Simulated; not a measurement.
# Be_Al in AlN (F-43m), charge +1

Aim: the structure, spin and electronic states of Be_Al in AlN (F-43m) with charge +1. The model is a cell of 54 host atoms with 1 Al taken out and 1 Be put in.

Calculated with an electronic-structure code; plane-wave PAW DFT, r2SCAN; relaxation and single points of a defect supercell at fixed charge in a uniform background.

### Step 1. The structure

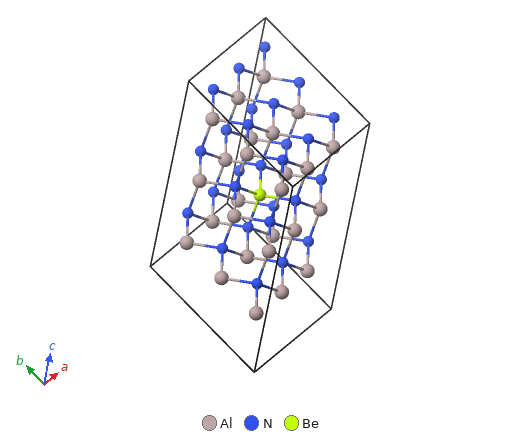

The cell as given, from a free direction (aluminium light grey, nitrogen blue, beryllium green).

The cell holds 54 atoms: 26 Al, 27 N and 1 Be. Cell: a = 9.269 Å, b = 9.269 Å, c = 9.269 Å, α = 60.0°, β = 60.0°, γ = 60.0°. It derives from AlN (space group F-43m). Nearest the centre at fractional (0.333, 0.667, 0.667): Be35 at 0.00 Å, N34 at 1.89 Å, N30 at 1.89 Å, N18 at 1.89 Å, N36 at 1.89 Å, Al23 at 3.09 Å, Al31 at 3.09 Å, Al5 at 3.09 Å. The cell carries charge +1.

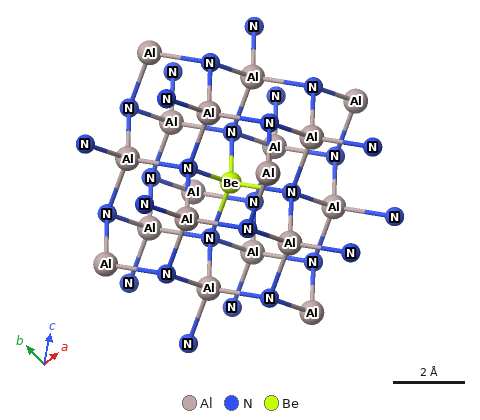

The atoms within 5 Å of the centre.

As a file:

```xyz
54
Lattice="0.0000 6.5542 6.5542 6.5542 0.0000 6.5542 6.5542 6.5542 0.0000" Properties=species:S:1:pos:R:3 pbc="T T T"
Al    0.0000    0.0000    0.0000
N     1.0924    1.0924    1.0924
Al    2.1847    2.1847    0.0000
N     3.2771    3.2771    1.0924
Al    4.3695    4.3695    0.0000
N     5.4618    5.4618    1.0924
Al    2.1847    0.0000    2.1847
N     3.2771    1.0924    3.2771
Al    4.3695    2.1847    2.1847
N     5.4618    3.2771    3.2771
Al    6.5542    4.3695    2.1847
N     7.6466    5.4618    3.2771
Al    4.3695    0.0000    4.3695
N     5.4618    1.0924    5.4618
Al    6.5542    2.1847    4.3695
N     7.6466    3.2771    5.4618
Al    8.7389    4.3695    4.3695
N     9.8313    5.4618    5.4618
Al    0.0000    2.1847    2.1847
N     1.0924    3.2771    3.2771
Al    2.1847    4.3695    2.1847
N     3.2771    5.4618    3.2771
Al    4.3695    6.5542    2.1847
N     5.4618    7.6466    3.2771
Al    2.1847    2.1847    4.3695
N     3.2771    3.2771    5.4618
Al    4.3695    4.3695    4.3695
N     5.4618    5.4618    5.4618
Al    6.5542    6.5542    4.3695
N     7.6466    7.6466    5.4618
Al    4.3695    2.1847    6.5542
N     5.4618    3.2771    7.6466
Al    6.5542    4.3695    6.5542
N     7.6466    5.4618    7.6466
Be    8.7389    6.5542    6.5542
N     9.8313    7.6466    7.6466
Al    0.0000    4.3695    4.3695
N     1.0924    5.4618    5.4618
Al    2.1847    6.5542    4.3695
N     3.2771    7.6466    5.4618
Al    4.3695    8.7389    4.3695
N     5.4618    9.8313    5.4618
Al    2.1847    4.3695    6.5542
N     3.2771    5.4618    7.6466
Al    4.3695    6.5542    6.5542
N     5.4618    7.6466    7.6466
Al    6.5542    8.7389    6.5542
N     7.6466    9.8313    7.6466
Al    4.3695    4.3695    8.7389
N     5.4618    5.4618    9.8313
Al    6.5542    6.5542    8.7389
N     7.6466    7.6466    9.8313
Al    8.7389    8.7389    8.7389
N     9.8313    9.8313    9.8313
```

The host's dielectric constants go in as inputs: 4.64 for the electrons alone, 8.51 with the ions, computed on the host (DFPT, PBEsol, on the r2SCAN cell), and a cell off the functional's own equilibrium shifts the ionic part.

The cell's shortest repeat is 9.3 Å.

### Step 2. Relaxing the atoms, r2SCAN

Each atom starts 0.05 Å or so off its site in a random direction: a symmetric start keeps its symmetry, and would miss off-centre moves and Jahn–Teller distortions. Forces are taken at one point at (¼, ¼, ¼). The cell holds 1 electron fewer than the neutral one, with a uniform background that keeps it neutral on the whole.

Contents of qp1.relax/input.yaml:

```yaml
crystal:
  lattice:
    - [0.0, 2.18472995, 2.18472995]
    - [2.18472995, 0.0, 2.18472995]
    - [2.18472995, 2.18472995, 0.0]
  atoms:
    - { symbol: Al, position: [0.0, 0.0, 0.0] }
    - { symbol: "N", position: [0.25, 0.25, 0.25] }
  supercell: [3, 3, 3]
  defects: [{ substitution: { at: 34, symbol: Be } }]
total_charge: 1
basis:
  ecutwfc: 500
  xc_grid: 2
hamiltonian:
  xc: r2scan
  pseudopotentials: { kind: paw, paw: { folder: soft_1 } }
kpoints:
  mp_grid: { grid: [1, 1, 1], shift: [0.25, 0.25, 0.25] }
scf:
  occupations: { method: fixed }
  max_iter: 80
output:
  forces: true
  charged_corrections: { epsilon: 4.64, static_epsilon: 8.51 }
relax:
  f_tol: 0.02
  max_steps: 80
  random_displacement: { amplitude: 0.05, seed: 4181 }
checkpoint:
  write: "../qp1.relax.run"
  compress: false
  write_wavefunctions: true
  write_every: 100000
```

Run with:

```sh
dft run input.yaml --threads 4 --pin off --max-ram 7536MiB --backend cpu --events-out ev --progress --plain --runs-dir out
```

Numbers of over 12 decimals in the logs are rounded to 6 here.

Output:

```text
[... repeated set-up lines and file paths are left out, and long positions are rounded to six places ...]
Engine: dft, aarch64-unknown-linux-gnu
Pseudopotentials: kind: paw
Pseudopotential: Al, paw, valence charge 3, recommended cutoff 500 eV (meta_gga), soft_1/Al.paw
Pseudopotential: N, paw, valence charge 5, recommended cutoff 500 eV (meta_gga), soft_1/N.paw
Pseudopotential: Be, paw, valence charge 2, recommended cutoff 500 eV (meta_gga), soft_1/Be.paw
Functional definition: r2SCAN
  parameter k0 = 0.174
  parameter k1 = 0.065
  parameter a1 = 4.9479
  exchange = r2scan_x(k0 = k0, k1 = k1, a1 = a1)
  correlation = r2scan_c
Crystal: 54 atoms, lattice volume = 563.102 Å³
Basis set: ecut = 500 eV, 14331 PW (Γ), exchange–correlation on 144×144×144 points (8 copies of the dense FFT grid, shifted against one another)
Bands: 161, of which v1, the nominal top of the filled ones, is band 107 counted from 1 (106 counted from 0)
Symmetry: 1 space group operations
k-points: 1
Non-local potential: Al, projectors of the file, l = 0: 2, l = 1: 2, l = 2: 1
Non-local potential: N, projectors of the file, l = 0: 2, l = 1: 2, l = 2: 1
Non-local potential: Be, projectors of the file, l = 0: 2, l = 1: 2, l = 2: 1
PAW form: soft (Blöchl's): semilocal exchange-correlation on the pseudo side does not see the compensation charge
PAW frozen core: Al, regenerated for the run's functional (the file was generated under x = pbe(κ = 0.804, μ = 0.219515), c = pbe(β = 0.066725))
PAW frozen core: N, regenerated for the run's functional (the file was generated under x = pbe(κ = 0.804, μ = 0.219515), c = pbe(β = 0.066725))
PAW frozen core: Be, regenerated for the run's functional (the file was generated under x = pbe(κ = 0.804, μ = 0.219515), c = pbe(β = 0.066725))
PAW one-centre angular grid: Al, 302 points (default); XC on 160 Gauss nodes
PAW one-centre angular grid: N, 302 points (default); XC on 160 Gauss nodes
PAW one-centre angular grid: Be, 302 points (default); XC on 224 Gauss nodes
Initial density: superposition of atomic densities (chi_scale 0.1, normalization cell, long waves kept (reshape's long-wave potential 0.04 eV rms))
Initial wavefunctions: pseudopotential atomic-orbital guess
Functional: x = r2scan, c = r2scan; τ floored in thin density (d = 2e-4 eV/Å³)
SCF iter   1: F=—  HF=-24649.505422 eV  |F-HF|=—  |Δ(HF+E_count)|=         —  Δρ=1.39e-1  dr2=1.34e2  dr2_τ=1.47e1  ethr=3.10e-3  ⟨swp⟩=5.0  Hψ=515  notcnv=0  defer=52
preconditioner: auto → Resta (q_TF=auto, 2.322 Å⁻¹)  ε∞=3.3  [insulator: Δε(μ)=0.147 eV  Ē_g=15.184 eV  n_scr=112 (ndim 8)  ℏωp=22.9 eV  f_vac=0.000  ε∞_Penn≈3.3]
SCF iter   2: F=—  HF=-24617.836490 eV  |F-HF|=—  |Δ(HF+E_count)|=    3.17e1  Δρ=5.27e-2  dr2=1.42e1  dr2_τ=3.40e0  ethr=3.10e-3  ⟨swp⟩=3.0  Hψ=286  notcnv=0  defer=49
SCF iter   3: F=—  HF=-24620.212240 eV  |F-HF|=—  |Δ(HF+E_count)|=    2.38e0  Δρ=3.77e-2  dr2=9.17e0  dr2_τ=8.48e-1  ethr=3.10e-3  ⟨swp⟩=3.0  Hψ=257  notcnv=0  defer=49
SCF iter   4: F=—  HF=-24620.088573 eV  |F-HF|=—  |Δ(HF+E_count)|=   1.24e-1  Δρ=2.70e-2  dr2=5.29e0  dr2_τ=2.85e-1  ethr=3.10e-3  ⟨swp⟩=3.0  Hψ=176  notcnv=0  defer=50
SCF iter   5: F=—  HF=-24620.788563 eV  |F-HF|=—  |Δ(HF+E_count)|=   7.00e-1  Δρ=2.86e-2  dr2=8.47e0  dr2_τ=4.59e-1  ethr=2.47e-3  ⟨swp⟩=2.0  Hψ=206  notcnv=0  defer=50
SCF iter   6: F=—  HF=-24619.994665 eV  |F-HF|=—  |Δ(HF+E_count)|=   7.94e-1  Δρ=1.25e-2  dr2=1.42e0  dr2_τ=4.81e-2  ethr=2.47e-3  ⟨swp⟩=2.0  Hψ=114  notcnv=0  defer=51
SCF iter   7: F=—  HF=-24619.876363 eV  |F-HF|=—  |Δ(HF+E_count)|=   1.18e-1  Δρ=9.15e-3  dr2=6.23e-1  dr2_τ=1.46e-2  ethr=6.66e-4  ⟨swp⟩=1.0  Hψ=112  notcnv=0  defer=52
SCF iter   8: F=—  HF=-24619.807804 eV  |F-HF|=—  |Δ(HF+E_count)|=   6.86e-2  Δρ=6.16e-3  dr2=2.56e-1  dr2_τ=7.48e-3  ethr=2.91e-4  ⟨swp⟩=2.0  Hψ=114  notcnv=0  defer=52
SCF iter   9: F=—  HF=-24619.791490 eV  |F-HF|=—  |Δ(HF+E_count)|=   1.63e-2  Δρ=7.19e-3  dr2=2.95e-1  dr2_τ=1.14e-2  ethr=1.20e-4  ⟨swp⟩=2.0  Hψ=115  notcnv=0  defer=52
SCF iter  10: F=—  HF=-24619.792556 eV  |F-HF|=—  |Δ(HF+E_count)|=   1.07e-3  Δρ=1.12e-2  dr2=7.40e-1  dr2_τ=2.09e-2  ethr=1.20e-4  ⟨swp⟩=2.0  Hψ=171  notcnv=0  defer=52  recentre
SCF iter  11: F=—  HF=-24619.782638 eV  |F-HF|=—  |Δ(HF+E_count)|=   9.92e-3  Δρ=4.42e-3  dr2=1.05e-1  dr2_τ=2.40e-3  ethr=1.20e-4  ⟨swp⟩=2.0  Hψ=113  notcnv=0  defer=50
SCF iter  12: F=—  HF=-24619.777420 eV  |F-HF|=—  |Δ(HF+E_count)|=   5.22e-3  Δρ=3.42e-3  dr2=7.13e-2  dr2_τ=1.28e-3  ethr=4.89e-5  ⟨swp⟩=2.0  Hψ=113  notcnv=0  defer=52
SCF iter  13: F=—  HF=-24619.772950 eV  |F-HF|=—  |Δ(HF+E_count)|=   4.47e-3  Δρ=1.31e-3  dr2=8.69e-3  dr2_τ=1.56e-4  ethr=3.33e-5  ⟨swp⟩=1.0  Hψ=112  notcnv=0  defer=49
SCF iter  14: F=—  HF=-24619.772358 eV  |F-HF|=—  |Δ(HF+E_count)|=   5.91e-4  Δρ=6.30e-4  dr2=1.60e-3  dr2_τ=5.95e-5  ethr=4.06e-6  ⟨swp⟩=1.0  Hψ=112  notcnv=0  defer=49
SCF iter  15: F=—  HF=-24619.772578 eV  |F-HF|=—  |Δ(HF+E_count)|=   2.20e-4  Δρ=9.45e-4  dr2=6.33e-3  dr2_τ=2.66e-4  ethr=7.47e-7  ⟨swp⟩=2.0  Hψ=194  notcnv=0  defer=49  recentre
SCF iter  16: F=—  HF=-24619.772438 eV  |F-HF|=—  |Δ(HF+E_count)|=   1.40e-4  Δρ=1.03e-3  dr2=5.87e-3  dr2_τ=1.72e-4  ethr=7.47e-7  ⟨swp⟩=2.0  Hψ=194  notcnv=0  defer=49
SCF iter  17: F=—  HF=-24619.772295 eV  |F-HF|=—  |Δ(HF+E_count)|=   1.44e-4  Δρ=4.02e-4  dr2=9.33e-4  dr2_τ=1.73e-5  ethr=7.47e-7  ⟨swp⟩=1.0  Hψ=112  notcnv=0  defer=49
SCF iter  18: F=—  HF=-24619.772278 eV  |F-HF|=—  |Δ(HF+E_count)|=   1.66e-5  Δρ=1.78e-4  dr2=1.51e-4  dr2_τ=4.33e-6  ethr=4.36e-7  ⟨swp⟩=1.0  Hψ=112  notcnv=0  defer=49
SCF iter  19: F=—  HF=-24619.772276 eV  |F-HF|=—  |Δ(HF+E_count)|=   1.92e-6  Δρ=7.86e-5  dr2=3.36e-5  dr2_τ=1.76e-6  ethr=7.07e-8  ⟨swp⟩=1.0  Hψ=112  notcnv=0  defer=49
SCF iter  20: F=—  HF=-24619.772278 eV  |F-HF|=—  |Δ(HF+E_count)|=   1.40e-6  Δρ=1.26e-4  dr2=8.81e-5  dr2_τ=3.68e-6  ethr=1.57e-8  ⟨swp⟩=1.0  Hψ=112  notcnv=0  defer=49  recentre
SCF iter  21: F=-24619.772275 eV  HF=-24619.772276 eV  |F-HF|=4.99e-7  |Δ(HF+E_count)|=   1.58e-6  Δρ=1.14e-5  dr2=7.93e-7  dr2_τ=6.68e-8  ethr=4.67e-9  ⟨swp⟩=2.0  Hψ=358  notcnv=0
SCF 1 converged in 21 iterations: F = -24619.772275 eV  dr2 = 7.93e-7
  greatest PAW one-centre occupation: 0.800 electrons in one spin orbital (limit 2), on the N atom at site 23 (counted from 0), in its partial waves of l = 0
relax step   1: F+E_penalty+E_count = -24619.77227546 eV  Δ(F+E_penalty+E_count) = +0.000e0 eV  max|allowed force component| = 1.665e0 eV/Å  Δτ_max = 0.0000 Å  (21 SCF iters, dr2 threshold 1.00e-5 eV, accepted)
[... the SCF cycles and remarks between the steps are left out from here to the last step ...]
relax step   2: F+E_penalty+E_count = -24620.83823934 eV  Δ(F+E_penalty+E_count) = -1.066e0 eV  max|allowed force component| = 9.798e-1 eV/Å  Δτ_max = 0.0527 Å  (14 SCF iters, dr2 threshold 1.00e-4 eV, accepted)
relax step   3: F+E_penalty+E_count = -24621.34243970 eV  Δ(F+E_penalty+E_count) = -5.042e-1 eV  max|allowed force component| = 4.425e-1 eV/Å  Δτ_max = 0.1047 Å  (10 SCF iters, dr2 threshold 6.00e-5 eV, accepted)
relax step   4: F+E_penalty+E_count = -24621.43700648 eV  Δ(F+E_penalty+E_count) = -9.457e-2 eV  max|allowed force component| = 1.707e-1 eV/Å  Δτ_max = 0.0673 Å  (9 SCF iters, dr2 threshold 3.99e-5 eV, accepted)
relax step   5: F+E_penalty+E_count = -24621.45359039 eV  Δ(F+E_penalty+E_count) = -1.658e-2 eV  max|allowed force component| = 1.230e-1 eV/Å  Δτ_max = 0.0379 Å  (8 SCF iters, dr2 threshold 4.33e-6 eV, accepted)
relax step   6: F+E_penalty+E_count = -24621.46309974 eV  Δ(F+E_penalty+E_count) = -9.509e-3 eV  max|allowed force component| = 1.139e-1 eV/Å  Δτ_max = 0.0878 Å  (9 SCF iters, dr2 threshold 2.25e-6 eV, accepted)
relax step   7: F+E_penalty+E_count = -24621.46715793 eV  Δ(F+E_penalty+E_count) = -4.058e-3 eV  max|allowed force component| = 7.811e-2 eV/Å  Δτ_max = 0.0237 Å  (7 SCF iters, dr2 threshold 6.73e-6 eV, accepted)
relax step   8: F+E_penalty+E_count = -24621.46993384 eV  Δ(F+E_penalty+E_count) = -2.776e-3 eV  max|allowed force component| = 2.212e-2 eV/Å  Δτ_max = 0.0189 Å  (8 SCF iters, dr2 threshold 2.87e-6 eV, accepted)
SCF iter   1: F=—  HF=-24621.470429 eV  |F-HF|=—  |Δ(HF+E_count)|=         —  Δρ=5.49e-4  dr2=2.60e-3  dr2_τ=4.77e-4  ethr=8.32e-6  ⟨swp⟩=5.0  Hψ=295  notcnv=0  defer=52
SCF iter   2: F=—  HF=-24621.471007 eV  |F-HF|=—  |Δ(HF+E_count)|=   5.77e-4  Δρ=1.09e-3  dr2=1.17e-2  dr2_τ=7.42e-4  ethr=1.21e-6  ⟨swp⟩=2.0  Hψ=212  notcnv=0  defer=49  recentre
SCF iter   3: F=—  HF=-24621.470252 eV  |F-HF|=—  |Δ(HF+E_count)|=   7.54e-4  Δρ=1.48e-4  dr2=1.29e-4  dr2_τ=5.68e-6  ethr=1.21e-6  ⟨swp⟩=2.0  Hψ=156  notcnv=0  defer=49
SCF iter   4: F=—  HF=-24621.470239 eV  |F-HF|=—  |Δ(HF+E_count)|=   1.28e-5  Δρ=7.11e-5  dr2=3.51e-5  dr2_τ=5.09e-6  ethr=6.04e-8  ⟨swp⟩=2.0  Hψ=194  notcnv=0  defer=49
SCF iter   5: F=—  HF=-24621.469995 eV  |F-HF|=—  |Δ(HF+E_count)|=   2.45e-4  Δρ=1.98e-5  dr2=1.50e-6  dr2_τ=1.82e-7  ethr=1.64e-8  ⟨swp⟩=2.0  Hψ=155  notcnv=0  defer=49
SCF iter   6: F=—  HF=-24621.469995 eV  |F-HF|=—  |Δ(HF+E_count)|=   1.12e-7  Δρ=9.47e-6  dr2=3.21e-7  dr2_τ=2.98e-8  ethr=6.99e-10  ⟨swp⟩=2.0  Hψ=217  notcnv=0  defer=49
SCF iter   7: F=-24621.469995 eV  HF=-24621.469995 eV  |F-HF|=6.60e-9  |Δ(HF+E_count)|=   5.30e-8  Δρ=2.25e-6  dr2=2.55e-8  dr2_τ=6.34e-9  ethr=4.67e-11  ⟨swp⟩=3.0  Hψ=379  notcnv=0
SCF 9 converged in 7 iterations: F = -24621.469995 eV  dr2 = 2.55e-8
relax step   9: F+E_penalty+E_count = -24621.46999491 eV  Δ(F+E_penalty+E_count) = -6.107e-5 eV  max|allowed force component| = 1.752e-2 eV/Å  Δτ_max = 0.0076 Å  (7 SCF iters, accepted)
NSCF: frozen V_eff on 1 k-points
the band table was solved once a step of the walk had ended and its energy, with any forces and stress, was formed, with the checks that follow a solve (955 applications of the Hamiltonian). They found nothing against the state; [...]
iter 1 solved again at ethr=1.22e-11 eV; its pass at ethr=3.10e-3 eV (dr2=2.61e-8 eV) is discarded
SCF iter   1: F=—  HF=-24621.469995 eV  |F-HF|=—  |Δ(HF+E_count)|=         —  Δρ=2.24e-6  dr2=2.55e-8  dr2_τ=6.33e-9  ethr=1.22e-11  ⟨swp⟩=1.0  Hψ=450  notcnv=0
SCF iter   2: F=-24621.469995 eV  HF=-24621.469995 eV  |F-HF|=1.82e-8  |Δ(HF+E_count)|=   3.08e-9  Δρ=1.79e-6  dr2=2.75e-8  dr2_τ=2.06e-9  ethr=1.19e-11  ⟨swp⟩=3.0  Hψ=377  notcnv=0
SCF 10 converged in 2 iterations: F = -24621.469995 eV  dr2 = 2.75e-8
NSCF: frozen V_eff on 1 k-points
the band table was solved once a step of the walk had ended and its energy, with any forces and stress, was formed, with the checks that follow a solve (649 applications of the Hamiltonian). They found nothing against the state; [...]
SCF converged after 2 iterations
Free energy (F): -24621.469995 eV
Harris-Foulkes:  -24621.469995 eV  (|F-HF|=1.82e-8)
Internal energy: -24621.469995 eV  (E = F + TS)
E sigma→0 (E₀):  -24621.469995 eV
Fermi energy:    6.547918 eV
--- Per-component energies (eV) ---
  E_band       = 273.507701
  E_kinetic    = 4231.294822
  E_local      = -5697.150993  (includes V_loc(G=0)·N_el)
  E_nonlocal   = 1169.573108
  E_hartree    = 2105.140759
  E_xc         = -2566.909800
  E_vxc        = -3149.499409  (∫ρ·V_xc dr)
  E_paw        = -15917.653463  (= ΣΔE_a)
  E_vpaw       = -659.626585  (= ΣTr[D̂ρ^β])
  E_aug_tail   = -0.000191  (compensation charges beyond the density's cutoff)
  E_vtau       = 168.634908  (kinetic-family band-sum trace: ∫τ·v_τ [+ j·A + Jᵃ·Aᵃ] dr)
  E_ewald      = -7943.391151
  E_core_change = -2.373087  (= ΣΔE_core)
  E_smearing   = -0.000000  (= −TS)
  E_closure    = 0.000000  (closes the sum)
  E_deformation_potential = 17.000260  (in the stress; not in F)
  Σ components = -24621.469995   (vs F -24621.469995, Δ=0.00e0)
--- Forces (eV/Å), atoms counted from 1 ---
  atom   1  Al    -0.00264869     0.00109980     0.00024867
  atom   2  N      0.00204496    -0.00119930     0.00127556
  [... 2 atoms left out ...]
  atom   5  Al    -0.00448979     0.00520930     0.00363688
  [... 7 atoms left out ...]
  atom  13  Al    -0.00413911     0.00058251     0.00267306
  [... 4 atoms left out ...]
  atom  18  N     -0.00928672     0.00759971     0.01184724
  [... 4 atoms left out ...]
  atom  23  Al    -0.00322624    -0.00142764    -0.00250355
  [... 6 atoms left out ...]
  atom  30  N      0.00388044    -0.00532802     0.00435704
  atom  31  Al    -0.00208708    -0.00126407     0.00243720
  [... 2 atoms left out ...]
  atom  34  N      0.00574568     0.00301814    -0.00987641
  atom  35  Be     0.01552821    -0.01754512     0.00573053
  atom  36  N     -0.00204940    -0.00328748    -0.00759015
  [... 16 atoms left out ...]
  atom  53  Al    -0.00061972    -0.00127313    -0.00143558
  [... 1 atom left out ...]
  max |Σ_I F_I| component: 3.27e-3 eV/Å
--- Charged-cell corrections in eV (Makov–Payne, q = +1.000 e, ε = 8.510) ---
  F (periodic)     = -24621.469995  (uncorrected; the corrections below are reported, never added to it)
  E_corr1          = +0.295917  (monopole, q²α_M/2εL)
  F Makov-Payne    = -24621.174078  (F + E_corr1; no measured alignment; for a localised charge, not one spread in a band: unchecked)
  no potential alignment in this run, which stands beside a crystal: run the host's input off dft write-host-input, and read the two finished runs by dft place-levels (neither reads a slab, a wire or a sheet, whose cell leaves a vacuum)
--- Band table (eV) ---
  k-point 0: bands = ["-9.0587", "-8.3337", "-7.9680", "-7.9298", [... 153 left out ...] "17.7832", "17.7977", "17.9376", "18.4188"]
--- Relaxed structure (9 steps of the walk, 9 accepted, 0 SCFs on fresh bases) ---
  F+E_penalty+E_count = -24621.46999491 eV   max|allowed force component| = 1.752e-2 eV/Å
  atoms:
    - { symbol: Al, position: [-0.000418, -0.000178, 0.000502] }
    - { symbol: N, position: [0.083364, 0.083514, 0.083417] }
    [... 2 atoms left out ...]
    - { symbol: Al, position: [0.003705, -0.000639, 0.665249] }
    [... 7 atoms left out ...]
    - { symbol: Al, position: [0.002299, 0.667411, -0.002112] }
    [... 4 atoms left out ...]
    - { symbol: N, position: [0.092553, 0.746174, 0.747220] }
    [... 4 atoms left out ...]
    - { symbol: Al, position: [0.332533, -0.002381, 0.665898] }
    [... 6 atoms left out ...]
    - { symbol: N, position: [0.426549, 0.385283, 0.759948] }
    - { symbol: Al, position: [0.331791, 0.667002, -0.003111] }
    [... 2 atoms left out ...]
    - { symbol: N, position: [0.413852, 0.746210, 0.425951] }
    - { symbol: Be, position: [0.319572, 0.707625, 0.652799] }
    - { symbol: N, position: [0.412812, 0.745945, 0.746118] }
    [... 16 atoms left out ...]
    - { symbol: Al, position: [0.663535, 0.667005, 0.665160] }
    [... 1 atom left out ...]
```

The job ended after 93 s (4 threads of Arm Neoverse V1, shared host; peak memory 1.2 GiB).

(Continued in part 2 of 2.)

[Logs are printed without paths, hosts, clocks, repeated set-up lines and the standing remarks that a program may print on its own settings, such as how far it seeks lower states.]

[Hosts, paths, dates, database ids (printed as entryN), source tags and the programs' standing remarks are cut or masked in the printed files.]

[A defect's name tells the site on which it was built; relaxed atoms can leave that site.]

[For some hosts the program warned that the k-mesh of the response run may be too coarse for force constants and the static dielectric constant; such warnings are not shown here.]
